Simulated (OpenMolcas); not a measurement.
# AlSi2H5O (SMILES [SiH3][Al]1[O][SiH2]1), step by step, part 3 of 3

OpenMolcas 26.06. The steps go on from the part before.

## Step 6: An energy scan at MC-PDFT[tPBE](2,2)/ANO-RCC-VDZP (DKH2, RICD fitting) (run 5)

Contents of step5.inp:

```
>>> COPY $CurrDir/step2.RasOrb $Project.RasOrb
>>> ForEach K in (1, 2, 3, 4, 5, 6, 7, 8, 9)

&GATEWAY
  Coord=$CurrDir/point$K.xyz
  Basis=ANO-RCC-VDZP
  Group=NoSym
  RICD

&SEWARD

&RASSCF
  FileOrb=$Project.RasOrb
  Spin=1
  Nactel=2 0 0
  Inactive=26
  Ras2=2
  OrbListing=Nothing
  OrbAppear=Compact

&MCPDFT
  KSDFT=T:PBE
>>> EndDo
```

Launch:

```sh
$ export MOLCAS_MEM=1860
$ pymolcas step5.inp > step5.log
```

What it wrote:

```text
--- Start Module: gateway ---

                                              &GATEWAY

                       available to each process: 1.9 GB of memory, 1 thread

++    Symmetry information:
      ---------------------

                    Character Table for C1

                             E
                    a        1  x, y, xy, Rz, z, xz, Ry, yz, Rx, I
--

++    Basis set information:
      ----------------------

      Basis set label: SI.ANO-RCC...4S3P1D.

      Electronic valence basis set:
      ------------------
      Associated Effective Charge  14.000000 au
      Associated Actual Charge     14.000000 au
      Nuclear Model: Point charge

      Shell  nPrim  nBasis  Cartesian Spherical Contaminant
         s      17       4        X
         p      12       3        X
         d       5       1                 X

      Basis set label: AL.ANO-RCC...4S3P1D.

      Electronic valence basis set:
      ------------------
      Associated Effective Charge  13.000000 au
      Associated Actual Charge     13.000000 au
      Nuclear Model: Point charge

      Shell  nPrim  nBasis  Cartesian Spherical Contaminant
         s      17       4        X
         p      12       3        X
         d       5       1                 X

      Basis set label: O.ANO-RCC...3S2P1D.

      Electronic valence basis set:
      ------------------
      Associated Effective Charge   8.000000 au
      Associated Actual Charge      8.000000 au
      Nuclear Model: Point charge

      Shell  nPrim  nBasis  Cartesian Spherical Contaminant
         s      14       3        X
         p       9       2        X
         d       4       1                 X

      Basis set label: SI.ANO-RCC...4S3P1D.

      Electronic valence basis set:
      ------------------
      Associated Effective Charge  14.000000 au
      Associated Actual Charge     14.000000 au
      Nuclear Model: Point charge

      Shell  nPrim  nBasis  Cartesian Spherical Contaminant
         s      17       4        X
         p      12       3        X
         d       5       1                 X

      Basis set label: H.ANO-RCC...2S1P.

      Electronic valence basis set:
      ------------------
      Associated Effective Charge   1.000000 au
      Associated Actual Charge      1.000000 au
      Nuclear Model: Point charge

      Shell  nPrim  nBasis  Cartesian Spherical Contaminant
         s       8       2        X
         p       4       1        X
--

++    Molecular structure info:
      -------------------------

                    ************************************************
                    **** Cartesian Coordinates / bohr, angstrom ****
                    ************************************************

     Center  Label                x              y              z                     x              y              z
        1      SI1             -1.444369       3.170851      -2.694742             -0.764327       1.677942      -1.425996
        2      AL2             -0.446593      -0.355378       0.135123             -0.236327      -0.188058       0.071504
        3      O3               2.421255      -1.898151       0.648184              1.281273      -1.004458       0.343004
[... 5 lines of this table left out ...]
        9      H9               1.544989      -3.418813       5.377412              0.817573      -1.809158       2.845604

                    ***************************************
                    *    InterNuclear Distances / bohr    *
                    ***************************************

               1 SI1           2 AL2           3 O3            4 SI4           5 H5            6 H6
    1 SI1      0.000000
    2 AL2      4.630117        0.000000
    3 O3       7.198123        3.296655        0.000000
    4 SI4      8.935294        4.308160        3.189526        0.000000
[... 4 lines of this table left out ...]
    9 H9      10.840646        6.390042        5.044389        2.815321       12.306503       11.620487

               7 H7            8 H8            9 H9
    7 H7       0.000000
    8 H8      12.063209        0.000000
    9 H9      12.117364        4.537164        0.000000

                    *******************************************
                    *    InterNuclear Distances / angstrom    *
                    *******************************************

               1 SI1           2 AL2           3 O3            4 SI4           5 H5            6 H6
    1 SI1      0.000000
    2 AL2      2.450152        0.000000
    3 O3       3.809083        1.744515        0.000000
    4 SI4      4.728354        2.279780        1.687825        0.000000
[... 4 lines of this table left out ...]
    9 H9       5.736623        3.381464        2.669376        1.489804        6.512321        6.149297

               7 H7            8 H8            9 H9
    7 H7       0.000000
    8 H8       6.383575        0.000000
    9 H9       6.412233        2.400964        0.000000

                    **************************************
                    *    Valence Bond Angles / degree    *
                    **************************************
                          Atom centers                 Phi
                      5 H5       1 SI1      6 H6       108.22
                      5 H5       1 SI1      7 H7       109.05
                      6 H6       1 SI1      7 H7       109.02
                      8 H8       4 SI4      9 H9       107.38
--

            Nuclear Potential Energy            235.70452570 au

--- Stop Module: gateway /rc=_RC_ALL_IS_WELL_ ---
--- Module gateway spent 2 seconds ---

--- Start Module: seward ---

[... 136 lines left out ...]
      Convergence after 12 iterations
[... 12 lines left out ...]
      conf/sym  11     Coeff  Weight
[... 14 lines left out ...]
      RASSCF energy for state  1                   -899.32333056
[... 42 lines left out ...]
      Dipole Moment (debye):
[... 118 lines left out ...]
      Wave function energy weight                0.00
[... 278 lines left out ...]
      Nuclear repulsion energy =  235.01462276
[... 89 lines left out ...]
      printout of CI-coefficients larger than  0.05 for root  1
[... 9 lines left out ...]
      *                                                    Final results                                                     *
[... 19 lines left out ...]
::    RASSCF root number  1 Total energy:   -899.33458277
[... 92 lines left out ...]
      Spin density orbitals for root   1 are written to the SPDORB.1 file
[... 117 lines left out ...]
      Total MCPDFT energy for state   1                                  -900.87013584
[... 293 lines left out ...]
      Convergence after 10 iterations
[... 12 lines left out ...]
      conf/sym  11     Coeff  Weight
[... 14 lines left out ...]
      RASSCF energy for state  1                   -899.33041322
[... 42 lines left out ...]
      Dipole Moment (debye):
[... 118 lines left out ...]
      Wave function energy weight                0.00
[... 276 lines left out ...]
      Nuclear repulsion energy =  233.69866933
[... 89 lines left out ...]
      printout of CI-coefficients larger than  0.05 for root  1
[... 9 lines left out ...]
      *                                                    Final results                                                     *
[... 19 lines left out ...]
::    RASSCF root number  1 Total energy:   -899.31120656
[... 92 lines left out ...]
      Spin density orbitals for root   1 are written to the SPDORB.1 file
[... 117 lines left out ...]
      Total MCPDFT energy for state   1                                  -900.84558335
[... 293 lines left out ...]
      Convergence after 11 iterations
[... 12 lines left out ...]
      conf/sym  11     Coeff  Weight
[... 14 lines left out ...]
      RASSCF energy for state  1                   -899.27960794
[... 42 lines left out ...]
      Dipole Moment (debye):
[... 118 lines left out ...]
      Wave function energy weight                0.00
[... 276 lines left out ...]
      Nuclear repulsion energy =  232.13749019
[... 89 lines left out ...]
      printout of CI-coefficients larger than  0.05 for root  1
[... 9 lines left out ...]
      *                                                    Final results                                                     *
[... 19 lines left out ...]
::    RASSCF root number  1 Total energy:   -899.24602841
[... 92 lines left out ...]
      Spin density orbitals for root   1 are written to the SPDORB.1 file
[... 117 lines left out ...]
      Total MCPDFT energy for state   1                                  -900.77585390
[... 293 lines left out ...]
      Convergence after 14 iterations
[... 12 lines left out ...]
      conf/sym  11     Coeff  Weight
[... 14 lines left out ...]
      RASSCF energy for state  1                   -899.22100306
[... 42 lines left out ...]
      Dipole Moment (debye):
[... 118 lines left out ...]
      Wave function energy weight                0.00
[... 276 lines left out ...]
      Nuclear repulsion energy =  230.65508401
[... 89 lines left out ...]
      printout of CI-coefficients larger than  0.05 for root  1
[... 9 lines left out ...]
      *                                                    Final results                                                     *
[... 19 lines left out ...]
::    RASSCF root number  1 Total energy:   -899.20780162
[... 92 lines left out ...]
      Spin density orbitals for root   1 are written to the SPDORB.1 file
[... 117 lines left out ...]
      Total MCPDFT energy for state   1                                  -900.73148188
[... 293 lines left out ...]
      Convergence after 13 iterations
[... 12 lines left out ...]
      conf/sym  11     Coeff  Weight
[... 14 lines left out ...]
      RASSCF energy for state  1                   -899.20395435
[... 42 lines left out ...]
      Dipole Moment (debye):
[... 35 lines left out ...]
      Atom A       Atom B       Bond Order
        AL2          SI4            0.831
      -------------------------------------------------------------------------------------
      NBO located      1.662 electrons involved in    1 bonds.
      NBO located      1.003 non-bonded electrons on atom SI1
      NBO located      1.000 non-bonded electrons on atom SI1
      NBO located      1.000 non-bonded electrons on atom SI1
      NBO located      0.999 non-bonded electrons on atom SI1
      NBO located      0.999 non-bonded electrons on atom SI1
      NBO located      0.991 non-bonded electrons on atom AL2
      NBO located      1.002 non-bonded electrons on atom AL2
      NBO located      1.000 non-bonded electrons on atom AL2
      NBO located      0.998 non-bonded electrons on atom AL2
      NBO located      0.999 non-bonded electrons on atom AL2
      NBO located      0.999 non-bonded electrons on atom O3
      NBO located      0.982 non-bonded electrons on atom SI4
      NBO located      1.000 non-bonded electrons on atom SI4
      NBO located      0.999 non-bonded electrons on atom SI4
      NBO located      0.999 non-bonded electrons on atom SI4
      NBO located      0.999 non-bonded electrons on atom SI4
      The remaining   12.028 electrons are to be considered as diffuse
--

--

      Average orbitals are written to the RASORB file
      Natural orbitals for root   1 are written to the RASORB.1 file
      Spin density orbitals for root   1 are written to the SPDORB.1 file

--- Stop Module: rasscf /rc=_RC_ALL_IS_WELL_ ---
--- Module rasscf spent 5 seconds ---

--- Start Module: mcpdft ---

                                              &MCPDFT

                       available to each process: 1.9 GB of memory, 1 thread

 ###############################################################################
 ###    WARNING: Deprecation warning: KSDF should be replaced                ###
 ###    with FUNC keyword                                                    ###
 ###############################################################################

++    Wave function specifications:
      -----------------------------

      Number of closed shell electrons          52
      Number of electrons in active shells       2
      Max number of holes in RAS1 space          0
      Max nr of electrons in RAS3 space          0
      Number of inactive orbitals               26
      Number of active orbitals                  2
      Number of secondary orbitals              65
      Spin quantum number                      0.0
      State symmetry                             1
      Number of CSFs                             3
      Number of RASSCF root(s) available         1
--

++    Orbital specifications:
      -----------------------

      Symmetry species                           1
                                                 a
      Frozen orbitals                            0
      Inactive orbitals                         26
      Active orbitals                            2
      RAS1 orbitals                              0
      RAS2 orbitals                              2
      RAS3 orbitals                              0
      Secondary orbitals                        65
      Deleted orbitals                           0
      Number of basis functions                 93
--

++    MCPDFT specifications:
      ----------------------

      Cholesky decomposition                     On
      Type of calculation                        MC-PDFT
      On-Top Functional                          T:PBE
      Exchange scaling factor                    1.00
      Correlation scaling factor                 1.00
      Wave function energy weight                0.00
--

      Numerical integration parameters
      --------------------------------
      Radial quadrature type:                         MHL
      Size of radial grid:                            75
      Lebedev angular grid:                           29
      Angular grid pruned with the crowding factor:  3.00E+00
                                 and fading factor:  6.00E+00
      Screening threshold for integral computation:   1.00E-11
      Radial quadrature accuracy:                     1.00E-25
      Maximum batch size:                             128
      AO values are stored on disk

++    DFT functional specifications:
      ------------------------------
      Using Libxc version: 6.2.2
      Please cite the following reference:
      S. Lehtola, C. Steigemann, M. J.T. Oliveira, and M. A.L. Marques.,  SoftwareX 7, 1–5 (2018) doi:10.1016/j.softx.2017.11.002

      * Perdew, Burke & Ernzerhof
        - J. P. Perdew, K. Burke, and M. Ernzerhof.,  Phys. Rev. Lett. 77, 3865 (1996) doi:10.1103/PhysRevLett.77.3865
        - J. P. Perdew, K. Burke, and M. Ernzerhof.,  Phys. Rev. Lett. 78, 1396 (1997) doi:10.1103/PhysRevLett.78.1396
      * Perdew, Burke & Ernzerhof
        - J. P. Perdew, K. Burke, and M. Ernzerhof.,  Phys. Rev. Lett. 77, 3865 (1996) doi:10.1103/PhysRevLett.77.3865
        - J. P. Perdew, K. Burke, and M. Ernzerhof.,  Phys. Rev. Lett. 78, 1396 (1997) doi:10.1103/PhysRevLett.78.1396
--
   File JOBOLD not found -- use JOBIPH.
      The MO-coefficients are taken from the file:
      JOBIPH
 Reference MC-SCF energies taken from JOBIPH

++    MC-PDFT RESULTS, STATE 0001
      ---------------------------

      MCSCF reference energy                                             -899.20395435

      Integrated total density:                                                 54.000
      Integrated alpha density before functional transformation:                27.000
      Integrated  beta density before functional transformation:                27.000
      Integrated alpha density  after functional transformation:                27.981
      Integrated  beta density  after functional transformation:                26.019
      Integrated alpha tau     before functional transformation:                 0.000
      Integrated  beta tau     before functional transformation:                 0.000
      Integrated alpha tau      after functional transformation:                 0.000
      Integrated  beta tau      after functional transformation:                 0.000
      NOTE:
      Densities after transformation are intermediate quantities
      and should not be interpreted as real spin densities

      Exchange energy scaling factor                                          1.000000
      Correlation energy scaling factor                                       1.000000

      Integrated alpha exchange energy                                      -34.709832
      Integrated beta  exchange energy                                      -34.074207
      Integrated  correlation   energy                                       -1.893977

      Nuclear Repulsion energy                                            229.82224452
      CASSCF contribution energy                                         -830.04989734
      On-top energy                                                       -70.67801702

      Total MCPDFT energy for state   1                                  -900.72791436
--

::    MCPDFT root number  1 Total energy:   -900.72791436

--- Stop Module: mcpdft /rc=_RC_ALL_IS_WELL_ ---
--- Module mcpdft spent 2 seconds ---

>>> END FOREACH

.##################.
.# Happy landing! #.
.##################.

    Timing: Wall=122.04 User=113.17 System=7.11
```

Run time: 2 min. Hardware: 1 thread of Intel Xeon Platinum 8259CL at 2.50GHz (Skylake/Cascade Lake), shared host; peak memory 0.086 GiB.

The scan, from its lowest point:

| H5–Si1 (Å) | energy (kJ/mol) |
| --- | --- |
| 1.339 | 28.0 |
| 1.488 | 0.0 |
| 1.637 | 12.1 |
| 1.860 | 64.5 |
| 2.158 | 151.6 |
| 2.530 | 247.5 |
| 2.977 | 323.2 |
| 3.572 | 364.0 |
| 4.465 | 373.4 |

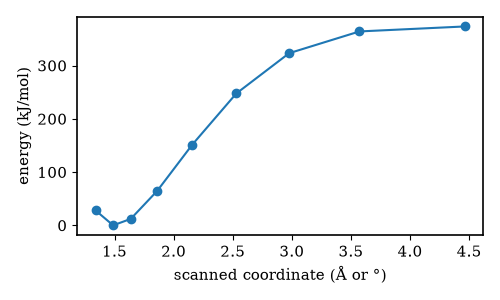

Energy along the scan.

## Step 7: Results

What follows sums up all 3 parts.

```
                                                         quantity          value
                               run 1, HF/ANO-RCC-MB: total energy  -899.00033 Eh
                              run 1, HF/ANO-RCC-MB: dipole moment         2.39 D
                                run 1, HF/ANO-RCC-MB: HOMO energy       -9.15 eV
                                run 1, HF/ANO-RCC-MB: LUMO energy        0.96 eV
                              run 1, HF/ANO-RCC-MB: HOMO–LUMO gap       10.11 eV
                    run 2, CASSCF(2,2)/ANO-RCC-VDZP: total energy  -899.33459 Eh
  run 2, CASSCF(2,2)/ANO-RCC-VDZP: dipole moment (CASSCF density)         2.51 D
       run 3, CASPT2(2,2)/ANO-RCC-VDZP: lowest energy of the scan  -899.77131 Eh
    run 4, SC-NEVPT2(2,2)/ANO-RCC-VDZP: lowest energy of the scan  -899.76732 Eh
run 5, MC-PDFT[tPBE](2,2)/ANO-RCC-VDZP: lowest energy of the scan  -900.87014 Eh
```

In words: Mulliken charges (run 1, HF/ANO-RCC-MB) run from -0.85 on O3 to +0.77 on Al2.
